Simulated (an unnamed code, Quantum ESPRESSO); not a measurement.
# Equation of state of wurtzite AlN

How stiff is wurtzite AlN under hydrostatic load? Each row relaxes cell and atoms at a set pressure. The real crystal leaves this structure near 21 GPa (arxiv:cond-mat/0301045), so the highest rows describe a metastable cell.

Calculated with Quantum ESPRESSO 7.5, PBEsol, GBRV 1.5 ultrasoft potentials, cutoff 680 eV, Fermi–Dirac smearing 0.02 eV, k-mesh 10×10×6, no spin polarisation, no spin-orbit coupling.

Reference cell, relaxed at zero pressure with PBEsol (P6_3mc): a = 3.1145 Å, b = 3.1145 Å, c = 4.9881 Å, α = 90.00°, β = 90.00°, γ = 120.00°.

```
atom       x       y       z
  Al  0.3333  0.6667  0.0009
  Al  0.6667  0.3333  0.5009
   N  0.6667  0.3333  0.1191
   N  0.3333  0.6667  0.6191
```

```
V (Å³/atom)    V/V0  P (GPa)  E − E0 (meV/atom)
    10.6947  1.0209   −4.010                2.6
    10.2299  0.9766    5.001                3.9
    10.0092  0.9555   10.014               14.4
     9.6267  0.9190   20.023               50.2
     9.3024  0.8880   30.018              100.9
```

V0 = 10.4754 Å³ an atom, where the residual pressure P0 is 0.000 GPa. **Question.** Fit the Birch–Murnaghan law and give the pressure and the energy at V = 9.8089 Å³ an atom, a row left out above.

With the Eulerian strain f = ½[(V0/V)^(2/3) − 1] and F = (P − P0)/[3f(1 + 2f)^(5/2)], the third-order law is the line F = B0 + (3/2) B0 (B′ − 4) f.

```
       f  F (GPa)
 0.04119   199.28
 0.02897   200.12
 0.01541   200.82
 0.00797   201.11
−0.00686   201.73
```

A straight line through the 5 rows: the means are 0.01734 for f and 200.61 for F, Σ(Δx)² = 0.001381 and ΣΔxΔy = −0.06961, so the slope is −0.06961/0.001381 = −50.399 and the intercept 200.61 − (−50.399)(0.01734) = 201.49.

Hence B0 = 201.5 GPa and B′ = 4 + (−50.4)/(1.5 × 201.5) = 3.83. For the withheld volume f = 0.02240, F = 200.36 GPa and P = 15.02 GPa. The run itself gives 15.03 GPa, so the estimate misses by 0.01 GPa, a rounding's worth.

Integrating the same law gives E − E0 = (9/2) B0 V0 f²[1 + (B′ − 4) f] + P0(V0 − V), with 1 GPa Å³ = 6.2415 meV: 29.6 meV an atom. The run itself gives 30.2 meV, so the estimate misses by 0.6 meV; the fitted rows themselves lie up to 1.0 meV off the law.

The same fit over all rows at other levels or in other programs gives B0 = 201 GPa with PBEsol (unnamed code) and 201 GPa with PBEsol (Quantum ESPRESSO, PseudoDojo).

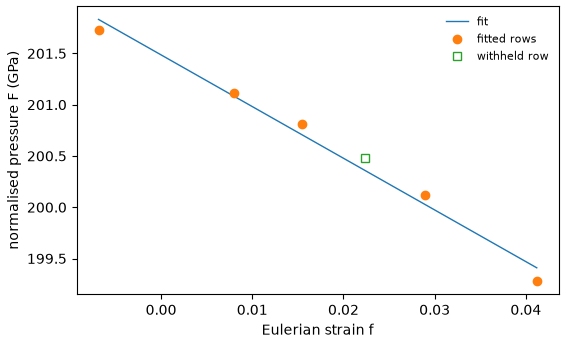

The fitted law, the rows behind it and the withheld row.

Wall times in the study that this comes from, which may hold more runs than are used here (PBEsol, AlN, 4 atoms, k-mesh 10×10×6), on shared hosts:

| program | run | cutoff | hardware | runs | wall time |
| --- | --- | --- | --- | --- | --- |
| unnamed code | cell relaxation | 600 eV | 4 threads of Arm Neoverse V1 | 1 | 5.3 s |
| unnamed code | cell relaxation and bands | 600 eV | 4 threads of Arm Neoverse V1 | 7 | 5 to 12 s each |

[Logs are printed without paths, hosts, clocks, repeated set-up lines and the standing remarks that a program may print on its own settings, such as how far it seeks lower states.]
